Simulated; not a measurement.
**Run report: C$_{2}$H$_{4}$AlLi, single-point calculation**

The run: single-point calculation of C$_{2}$H$_{4}$AlLi. Method and program: RKS wB97M-V/def2-TZVPP.

The geometry comes from this level: PBE0-D4/def2-TZVP.

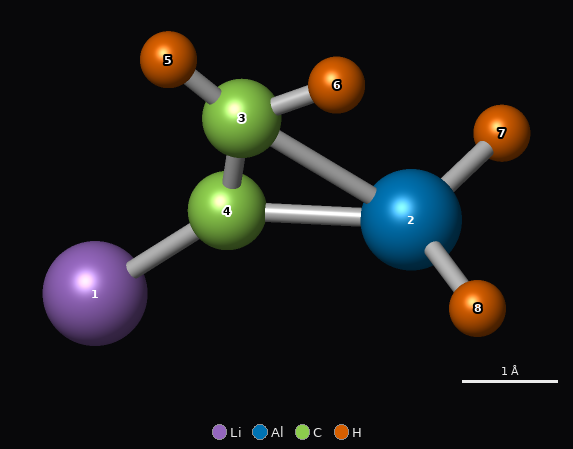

Figure 1. The structure as given in the input (ball-and-stick view, seen at a tilt; atoms are numbered from 1 in the order of the input). Sticks mark near contacts. Bond lengths as drawn: Al–C 1.94 to 2.21 Å, Al–H 1.60 Å, C–C 1.34 Å, C–H 1.10 to 1.15 Å and C–Li 1.91 Å.

Input file
```yaml
crystal:
  periodic: [false, false, false]
  atoms:
    - {symbol: Li, position_ang: [-0.831858, -0.302112, 2.646983]}
    - {symbol: Al, position_ang: [-0.325932, -0.890882, -0.868588]}
    - {symbol: C, position_ang: [0.517839, 0.868691, 0.168531]}
    - {symbol: C, position_ang: [-0.210289, -0.014852, 0.862529]}
    - {symbol: H, position_ang: [1.005531, 1.782629, 0.526187]}
    - {symbol: H, position_ang: [0.755830, 0.806702, -0.953497]}
    - {symbol: H, position_ang: [-1.479462, -0.523631, -1.910723]}
    - {symbol: H, position_ang: [0.774480, -1.948870, -1.339435]}
basis:
  gaussian: {orbitals: def2-TZVPP}
hamiltonian: {xc: {name: wB97M-V}}
```

Run as:
```bash
dft run in.yaml --threads 2 --pin off --events-out ev --progress --plain --max-ram 4352MiB
```

What the program printed
```
Functional definition: wB97M-V
  name "wB97M-V"
  cite "Mardirossian & Head-Gordon, J. Chem. Phys. 144, 214110 (2016) doi:10.1063/1.4952647"
  cite "Becke, J. Chem. Phys. 107, 8554 (1997) doi:10.1063/1.475007"
  cite "Vydrov & Van Voorhis, J. Chem. Phys. 133, 244103 (2010) doi:10.1063/1.3521275"
  # Of w^i u^j: cxij and so on, Table III.
  parameter omega = 0.3/bohr
  parameter cx = 0.15
  parameter cx01 = 1.007
  parameter cx10 = 0.259
  parameter css00 = 0.443
  parameter css04 = -1.437
  parameter css10 = -4.535
  parameter css20 = -3.390
  parameter css43 = 4.278
  parameter cos00 = 1.000
  parameter cos10 = 1.358
  parameter cos20 = 2.924
  parameter cos21 = -8.812
  parameter cos60 = -1.390
  parameter cos61 = 9.142
  parameter b = 6.0
  parameter c = 0.01
  gx(w, u) = 1 - cx + cx01*u + cx10*w
  gss(w, u) = css00 + css04*u^4 + css10*w + css20*w^2 + css43*w^4*u^3
  gos(w, u) = cos00 + cos10*w + (cos20 + cos21*u)*w^2 + (cos60 + cos61*u)*w^6
  exchange = spin_sum(e_x_unif_sr(omega)*gx(b97_w, b97_u_x)) + cx*exact_x_sr(omega) + exact_x_lr(omega)
  correlation = spin_sum(e_c_pw_mod_same_spin*gss(b97_w, b97_u_same))
      + integral(e_c_pw_mod_opposite_spin*gos(b97_w_opposite, b97_u_opposite)) + vv10(b, c)
1013 factors; their error is unknown
288 factors; integrals over basis functions are off by at most 3.9e-5 eV
mean field evaluation 1: about -8931.5364 eV, gradient 5.0e1 eV
mean field evaluation 2: about -8931.2561 eV, gradient 4.9e1 eV
mean field evaluation 4: about -8937.7828 eV, gradient 2.7e0 eV
mean field evaluation 8: about -8937.8053 eV, gradient 9.9e-2 eV
mean field evaluation 16: about -8937.8068 eV, gradient 4.1e-4 eV
mean field -8937.80675899 eV, -328.4583401299 hartree, gradient 3.0e-5 eV, S^2 0.000000; 0 other end points of the search recorded, 0 dependent functions left out
reference -8937.80683980 eV, -328.4583430997 hartree; 16, 16 occupied and 163, 163 virtual orbitals, 1013 factors
Total energy: -8937.80683980 eV, -328.4583430997 hartree
```

Key numbers

```tsv
quantity	value
outcome	converged
total energy	−8937.8068 eV
SCF solution under orbital rotations	stable
hardware	2 threads of AMD EPYC, 23 GiB of memory available, shared host
wall time	3.1 s (CPU time 6 s)
peak memory	0.49 GiB
```
